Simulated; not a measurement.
# Charge state 0 of V_Mg in MgO (Fm-3m), part 2 of 2

One charge state (0) of a vacancy in MgO (Fm-3m), run in a cell of 54 host atoms with 1 Mg taken out.

Plane-wave PAW DFT, r2SCAN; relaxation and single points of a defect supercell.

So far: Set-up; Relaxation, r2SCAN.

**3. Single point on the relaxed structure**

Level of this step: plane-wave PAW DFT, r2SCAN; single point of a neutral defect supercell on the structure relaxed with r2SCAN; PAW set soft_1.

Defect states can disperse in a cell of this size, so the energy is taken again at a 2×2×2 shifted mesh, on the relaxed structure. This run also reports how far each state near the gap is spread, and the spin density at the nuclei.

The sampling is now a 2×2×2 shifted mesh.

File q0_M2.point/input.yaml:

```yaml
crystal:
  checkpoint: "../q0_M2.relax.run"
  host: checkpoint
basis:
  ecutwfc: 500
  xc_grid: 2
hamiltonian:
  xc: r2scan
  pseudopotentials: { kind: paw, paw: { folder: soft_1 } }
kpoints:
  mp_grid: { grid: [2, 2, 2], shift: [0.5, 0.5, 0.5] }
magnetization:
  spin_polarized: true
  initial_magnetization: 2
  spin_locking: { lock_magnetization: hard }
scf:
  occupations: { method: fermi_dirac, width: 0.01 }
  max_iter: 100
output:
  forces: true
  eigenvalues: true
  charged_corrections:
    epsilon: 3.24
    static_epsilon: 10.37
    defect_position: [0.666667, 0.666667, 0.333333]
  eigenstates: { localisation: true }
  populations: true
  efg: {}
  band_densities: [{ bands: [v1, v1] }, { bands: [c1, c1] }]
  write_density: true
  write_potential: true
  volumetric_format: npy
checkpoint:
  read: "../q0_M2.relax.run"
  write: "../q0_M2.point.run"
  compress: false
  write_wavefunctions: false
  write_every: 100000
```

On the command line:

```console
$ dft run input.yaml --threads 4 --pin off --max-ram 7536MiB --backend cpu --events-out ev --progress --plain --runs-dir out
```

Numbers of over 12 decimals in the logs are rounded to 6 here.

Output:

```text
[...]
crystal.checkpoint: the structure is that of <dir>, a `relax` run, at its step 7: its result, under r2scan at a charge of 0 e; 53 atoms read, 0 with a starting moment; crystal.structure_sha256 for this input is
[...]
Crystal: 53 atoms, lattice volume = 458.870 Å³
Basis set: ecut = 500 eV, 11575 PW (Γ), exchange–correlation on 128×128×128 points (8 copies of the dense FFT grid, shifted against one another)
Bands: 265, of which v1, the nominal top of the filled ones, is band 211 counted from 1 (210 counted from 0)
Symmetry: 1 space group operations
[...]
k-points: 4 of 8 (time reversal used)
[...]
Stability of the state it starts from, as read at its close in the collinear treatment: not read, because the mixer in use, unlike msr1, does not test its closes by its own steps (another_mixer); its run was given moments
Starting moments: Σ|m| = 2 μB on 53 of 53 sites; this step starts from the density that it was given
[...]
SCF iter  14: F=-65516.861494 eV  HF=-65516.861494 eV  |F-HF|=2.63e-9  |Δ(HF+E_count)|=   1.08e-8  Δρ=1.11e-6 (↑1.11e-6 ↓1.10e-6)  dr2=1.52e-8  dr2_τ=2.49e-10  dr2_m=3.51e-10  M=2.000 μB ∫|m|=2.228 μB  ethr=1.04e-11  ⟨swp⟩=7.0  Hψ=10151  notcnv=0
SCF 1 converged in 14 iterations: F = -65516.861494 eV  dr2 = 1.52e-8
[...]
this state was not tested for a lower state beside it, because the mixer in use, unlike msr1, does not test its closes by its own steps (another_mixer; see scf.mixing.algorithm and scf.lower_state_search)
SCF converged after 14 iterations
Magnetization: 2.0000 μB (212.0000 up, 210.0000 down)
Absolute magnetization: 2.2246 μB (∫|ρ↑−ρ↓|, with the PAW one-centre terms)
[...]
Per-site moments (μB) at R_I (Å): [(0.00118529, 0.813119), (0.056180, 0.841540), (-0.000397181, 0.841689), [... 50 left out ...]
Free energy (F): -65516.861494 eV
[...]
Internal energy: -65516.855903 eV  (E = F + TS)
E sigma→0 (E₀):  -65516.858699 eV
Entropy (-TS):   -0.005591 eV (-0.105 meV/atom)
Fermi energy:    8.406080 (↑ 11.952699, ↓ 8.406080) eV
[...]
--- Forces (eV/Å), atoms counted from 1 ---
  atom   1  Mg    -0.02559360    -0.03389097     0.15036417
  atom   2  O     -0.00746852    -0.00169389    -0.00723363
  [... 6 atoms left out ...]
  atom   9  Mg    -0.08152696     0.09428790    -0.00278728
  [... 3 atoms left out ...]
  atom  13  Mg    -0.10072404     0.00222312     0.08549664
  [... 14 atoms left out ...]
  atom  28  O      0.00029197     0.00231822     0.18037879
  [... 3 atoms left out ...]
  atom  32  O      0.00600316     0.19441326     0.00340638
  [... 1 atom left out ...]
  atom  34  O     -0.18920726    -0.00063919    -0.00340673
  atom  35  Mg     0.07826630     0.00188730    -0.09700522
  [... 8 atoms left out ...]
  atom  44  O      0.18886495     0.00502151     0.00014853
  [... 1 atom left out ...]
  atom  46  O      0.00083252    -0.18228911    -0.00083444
  atom  47  Mg    -0.00076815     0.08287063    -0.08320399
  [... 2 atoms left out ...]
  atom  50  O     -0.00507217    -0.00240863    -0.19443446
  [... 3 atoms left out ...]
  max |Σ_I F_I| component: 6.56e-3 eV/Å
--- PAW observables at the nuclei: V_zz in 10²¹ V/m², potentials from the cell's mean, atoms counted from 1 ---
  [... 16 lines on atoms farther from the defect left out ...]
  atom   9  Mg V_zz =    -0.225699   η = 0.5438   by run symmetry: allowed
            electrostatic potential = -1106.803984 V   contact ρ = 7811.882204 e/Å³   contact ρ_s (e/Å³): all electrons -0.063952, valence -0.062886
  [... 6 lines on atoms farther from the defect left out ...]
  atom  13  Mg V_zz =    -0.228247   η = 0.5409   by run symmetry: allowed
[...]
atom  28  O  V_zz =    +4.005091   η = 0.1153   by run symmetry: allowed
[...]
atom  32  O  V_zz =    +3.841532   η = 0.1185   by run symmetry: allowed
[...]
atom  34  O  V_zz =    +3.916817   η = 0.1172   by run symmetry: allowed
[...]
atom  35  Mg V_zz =    -0.226426   η = 0.5196   by run symmetry: allowed
[...]
atom  44  O  V_zz =    +3.919902   η = 0.1171   by run symmetry: allowed
[...]
atom  46  O  V_zz =    +4.007142   η = 0.1154   by run symmetry: allowed
[...]
atom  47  Mg V_zz =    -0.225758   η = 0.4941   by run symmetry: allowed
[...]
atom  50  O  V_zz =    +3.863713   η = 0.1181   by run symmetry: allowed
[...]
--- Band table (eV; the first three rows and the last of 8) ---
[...]
[... further k-points left out ...]
--- Löwdin populations: 53 sites ---
  site symbol       q [e]    m [muB]
     0     Mg      8.4249    -0.0041
     1      O      7.4057     0.0610
  [... 6 atoms left out ...]
     8     Mg      8.4172    -0.0037
  [... 3 atoms left out ...]
    12     Mg      8.4173    -0.0036
  [... 14 atoms left out ...]
    27      O      7.3076     0.2265
  [... 3 atoms left out ...]
    31      O      7.3117     0.2208
  [... 1 atom left out ...]
    33      O      7.3098     0.2235
    34     Mg      8.4172    -0.0037
  [... 8 atoms left out ...]
    43      O      7.3097     0.2237
  [... 1 atom left out ...]
    45      O      7.3076     0.2266
    46     Mg      8.4172    -0.0037
  [... 2 atoms left out ...]
    49      O      7.3111     0.2215
  [... 3 atoms left out ...]
  spilling = 0.007976 (of n_electrons = 422.000000)
--- Band densities, each state counted as filled ---
  window                                       electrons  max residual (eV)  cut levels
  bands: [v1, v1]                    1.000000 + 1.000000             2.0e-4           2
  bands: [c1, c1]                    1.000000 + 1.000000             2.4e-4           2
```

Run time: 3 min. Hardware: 4 threads of Arm Neoverse V1, shared host; peak memory 3.4 GiB; 11 min of CPU time.

In the SCF lines HF is the Harris–Foulkes energy and dr2 the Hartree energy of the density residual, in eV; the loop may stop once dr2 is under the threshold and the program's other checks hold. Hψ counts applications of the Hamiltonian.

Under r2SCAN at a 2×2×2 shifted mesh the largest force component on this structure is 0.19 eV/Å, so it isn't at rest in these settings.

From eigenstates.tsv, first k-point; energies on the run's zero. The participation number counts the atoms that a state is spread over, of 53; bands count from 0.

```csv
spin,band,energy (eV),occupation,participation,largest share on,share
down,202,7.862,1.00,21.3,O32,0.07
down,203,7.902,1.00,23.7,O32,0.07
down,204,7.902,1.00,23.7,O50,0.08
down,205,8.012,1.00,25.4,O36,0.06
down,206,8.012,1.00,25.4,O14,0.06
down,207,8.145,1.00,18.0,O50,0.09
down,208,8.476,0.00,9.4,O32,0.16
down,209,8.476,0.00,9.4,O50,0.21
down,210,8.552,0.00,17.5,O46,0.12
down,211,8.552,0.00,17.5,O28,0.13
down,212,15.662,0.00,52.5,O6,0.02
up,206,7.801,1.00,21.4,O44,0.09
up,207,7.921,1.00,31.3,O14,0.04
up,208,7.959,1.00,27.7,O50,0.06
up,209,7.959,1.00,27.7,O34,0.06
up,210,8.284,1.00,30.0,O14,0.04
up,211,8.284,1.00,30.0,O36,0.04
up,212,15.614,0.00,52.6,O6,0.02
up,213,17.486,0.00,52.1,O6,0.02
up,214,18.071,0.00,49.2,O16,0.03
up,215,18.156,0.00,45.7,O38,0.03
up,216,18.156,0.00,45.7,O48,0.04
```

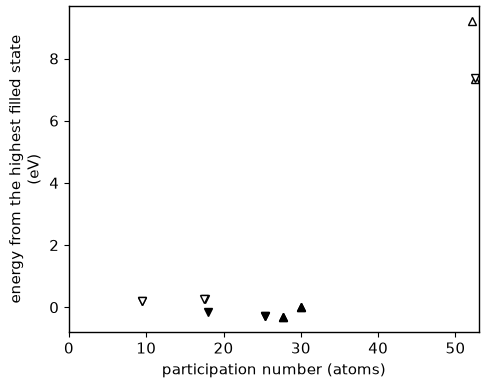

States next to the filling edge at the first k-point: energy against spread. Filled marks are occupied, open marks empty; triangles up and down are the spins.

Löwdin populations of the atoms near the centre, and their excess over far atoms of the same element, which can also hold differences between inequivalent host sites (the log counts sites from 0):

| atom | distance from the centre (Å) | electrons | excess |
| --- | --- | --- | --- |
| O46 | 2.12 | 7.308 | -0.106 |
| O28 | 2.12 | 7.308 | -0.106 |
| O34 | 2.13 | 7.310 | -0.104 |
| O44 | 2.13 | 7.310 | -0.104 |
| O50 | 2.13 | 7.311 | -0.102 |
| O32 | 2.13 | 7.312 | -0.102 |
| Mg47 | 2.82 | 8.417 | -0.007 |
| Mg9 | 2.83 | 8.417 | -0.007 |

The largest moments in the atoms' spheres: O46 0.20, O28 0.20, O44 0.20, O34 0.19, O50 0.19, O32 0.19 μB.

Isotropic hyperfine couplings from the contact spin densities (Fermi contact term with core polarisation, no dipolar part), the largest:

```csv
atom,isotope,distance from the centre (Å),contact spin density (e/Å³),A (MHz)
O46,17O,2.12,0.210,-9.4
O28,17O,2.12,0.210,-9.4
O34,17O,2.13,0.207,-9.3
O44,17O,2.13,0.207,-9.3
O50,17O,2.13,0.204,-9.2
O32,17O,2.13,0.204,-9.2
O12,17O,4.56,0.0446,-2.0
O4,17O,4.56,0.0445,-2.0
O24,17O,4.56,0.0438,-2.0
O42,17O,4.55,0.0437,-2.0
```

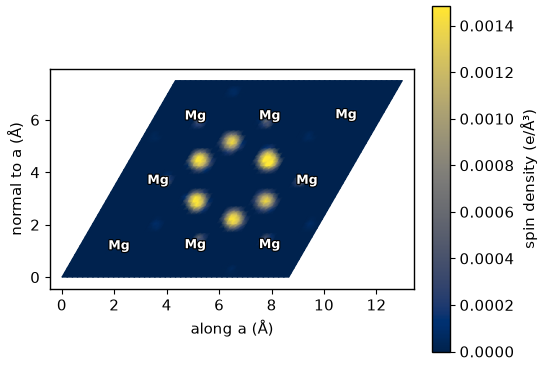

Spin density in the ac plane at fractional y = 0.667, through the centre, with atoms of Mg within 0.45 Å of it.

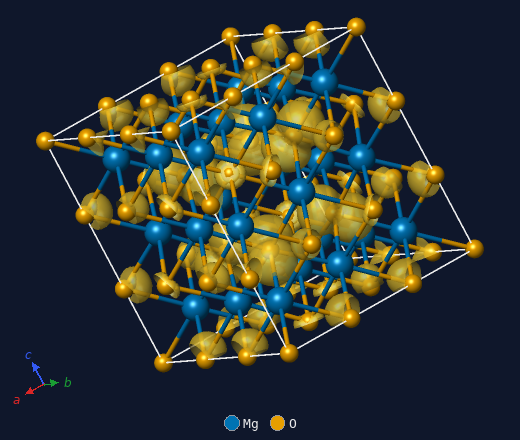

Surface of spin density = 0.021 e/Å³, which holds about 70 % of the integral of its size. Bonds to atoms that aren't drawn are left out.

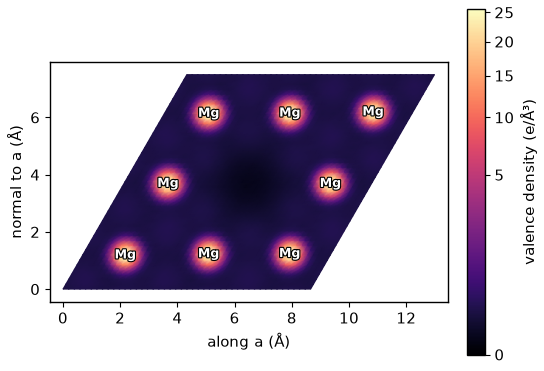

Valence density in the ac plane at fractional y = 0.667, through the centre, with atoms of Mg within 0.45 Å of it. It is the smooth field of the valence electrons, not physical close to the nuclei. The colour scale is stretched toward low values.

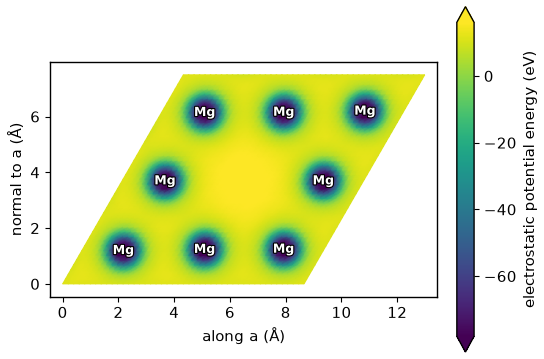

Electrostatic potential energy in the ac plane at fractional y = 0.667, through the centre, with atoms of Mg within 0.45 Å of it. With pseudopotentials it is smooth inside the atoms' cores, unlike the true potential.

From the caveats of place-levels on the r2SCAN run of this state at a 2×2×2 shifted mesh, each cut to its opening words:

- charge 0 (2 μB): its alignment with the host at atomic sites is doubtful: the cell is too small to show whether the defect's potential has decayed: take a larger one
- charge 0 (2 μB): flagged: stability check not made

**4. Results**

```yaml
charge: 0
total_moment: 2.00 μB, locked in the input
energy_gained_in_the_first_finished_relaxation_of_this_state_as_set_up: 1.42 eV, from the randomly displaced start
largest_displacement_from_the_ideal_sites: 0.09 Å
atoms_nearest_to_the_centre: O 2.12, O 2.12, O 2.13, O 2.13, O 2.13, O 2.13 Å
states_at_the_filling_edge: filled in part
largest_moment_in_an_atom_s_sphere: 0.20 μB on O46; 5 others come within a tenth of that
```

**Reading.** At charge 0 the cell relaxes by 1.42 eV from its start (a figure that depends in part on that start) in its first finished relaxation; after the last one (r2SCAN) atoms stand up to 0.09 Å from the ideal sites. place-levels (r2SCAN) holds charge 0 at 2 μB (lowest) and 0 μB (0.14 eV over the lowest), and puts (+1/0) at -0.10 eV (with band filling) and (0/−1) at 0.38 eV above the valence top, with a gap of 6.66 eV. The energy fell by 1.416 eV from the randomly displaced start; against the sites as typed, O32 ends farthest off, by 0.09 Å, once the mean shift is taken out. Under r2SCAN at a 2×2×2 shifted mesh, some levels at the filling edge are filled in part, under a smearing of 0.01 eV. Under r2SCAN the spin or a carrier reads as spread out; as far as it is, those hyperfine couplings shrink as the cell grows and aren't those of a centre alone. Limits: the images are only 8.7 Å apart; r2SCAN makes the gap too small and tends to spread out bound carriers; force components of up to 0.19 eV/Å remain in a run at the final settings.

[Logs are printed without paths, hosts, clocks, repeated set-up lines and the standing remarks that a program may print on its own settings, such as how far it seeks lower states.]

[Hosts, paths, dates, database ids (printed as entryN), source tags and the programs' standing remarks are cut or masked in the printed files.]

[A defect's name tells the site on which it was built; relaxed atoms can leave that site.]

[For some hosts the program warned that the k-mesh of the response run may be too coarse for force constants and the static dielectric constant; such warnings are not shown here.]
